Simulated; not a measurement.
# Phonon dispersion of Ag

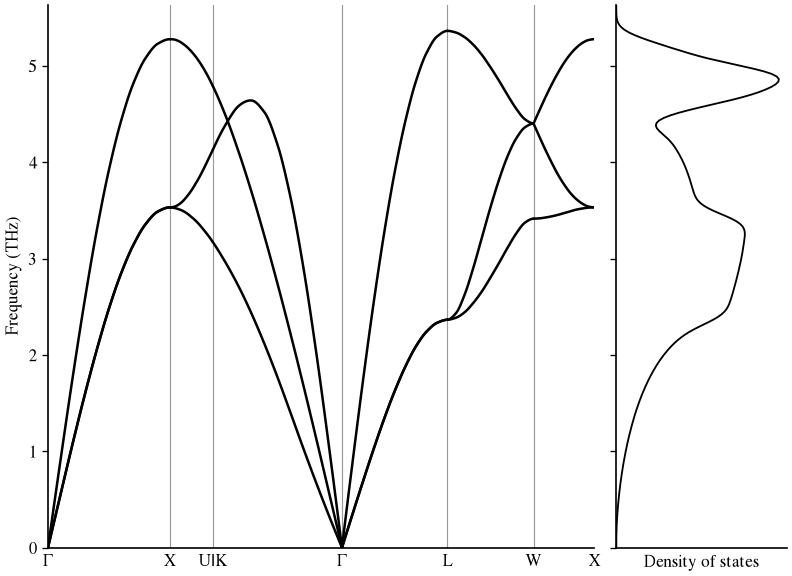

Silver (Ag) in the cubic space group Fm3̄m; a = 4.054 Å. The plot shows phonons computed with PBEsol from force constants that density-functional perturbation theory gave on 4 × 4 × 4 wavevectors (a plane-wave cutoff of 420 eV and 24 × 24 × 24 k-points), at the computed lattice constants. The density of states beside it is slightly smoothed.

One atom in the primitive cell leaves just the three acoustic branches. The slopes of the acoustic branches next to Γ give speeds of sound towards X of 2.2 km/s for the two transverse waves and 3.6 km/s for the longitudinal one. With these modes the heat capacity at 300 K is 97 % of the Dulong–Petit value. The zero-point energy comes to 21.4 meV per atom.

```
point  frequencies (THz)
    Γ          0.00 (3×)
    X    3.53 (2×), 5.28
 U, K   3.17, 4.13, 4.79
    L    2.37 (2×), 5.36
    W    3.41, 4.40 (2×)
```

Run time: 4.6 min on 4 threads of Intel Xeon Platinum 8488C (Sapphire Rapids), shared host (DFPT phonons, PBEsol, Ag, 1 atom, k-mesh 24×24×24, cutoff 420 eV, q-mesh 4×4×4).
